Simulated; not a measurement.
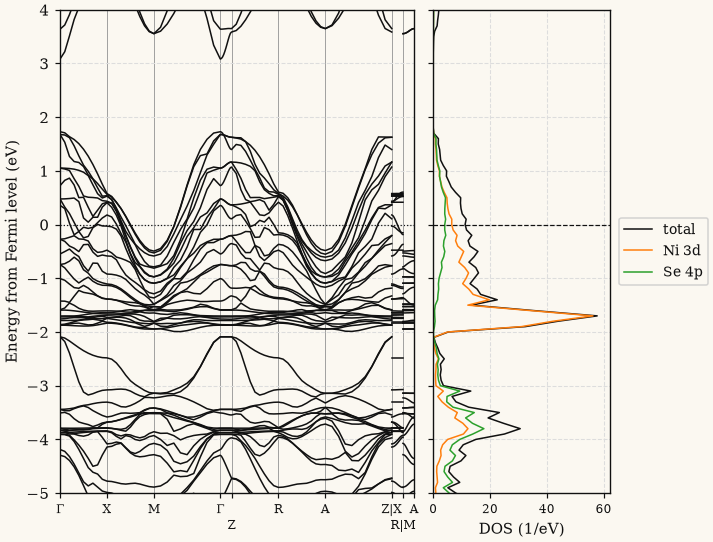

Band structure and density of states. Energies are counted from the Fermi level. The partial curves are projected on Löwdin-orthogonalised atomic shells.

Calculation on MgNi₅Se₆, space group P-4m2 (No. 115), 12 atoms in the cell.

Level of theory: DFT r2SCAN, scalar-relativistic, plane waves, PAW, no spin polarisation, 10×10×4 k mesh, 500 eV cutoff.

### Does this material conduct, going by its bands?

A metal: 9 bands cross the Fermi level along this path.

### Where is the tallest peak in the window, and which states make it?

The tallest peak in the window is at −1.7 eV; by projected weight it is Ni 3d almost alone.

The run has no spin polarisation, so a magnetic state may lie lower. The structure is an invented one, so it need not be a known or stable phase.

Cost: the r2SCAN single point behind this (12 atoms in its input) took 2.4 min (wall time) on 4 threads of Intel Xeon 6975P-C (Granite Rapids), with a peak memory of 3.4 GiB. The host was shared, so the time is rough. The program was a development build.
